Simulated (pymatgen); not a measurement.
# Diffraction lines of TlSbTe₂

TlSbTe₂ in the trigonal space group R3̄m, a = 4.425 Å and c = 23.303 Å. What is shown is a simulation from the crystal structure: neutrons of 1.1545 Å, from 1° to 55°, kinematic theory, the atoms at rest. Lines under 0.5 % of the strongest are left out.

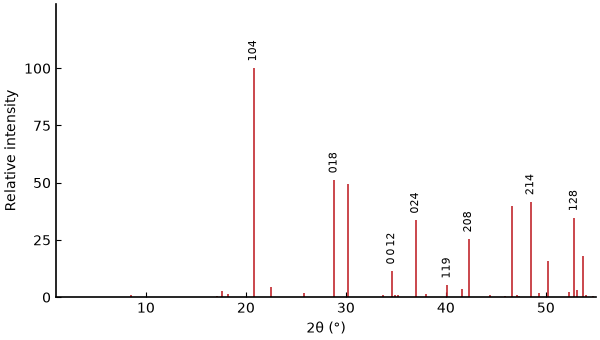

The strongest line is (104) at 2θ = 20.77°, which by Bragg's law belongs to a spacing of 3.202 Å. The next strongest, (018) at 28.83°, reaches 51 % of it. Towards low angles the pattern ends with (003) at 8.52°, from planes 7.768 Å apart.

Measured cost: 1.5 s on 1 thread of Arm Neoverse V1, shared host (pymatgen, neutron powder pattern, TlSbTe2).
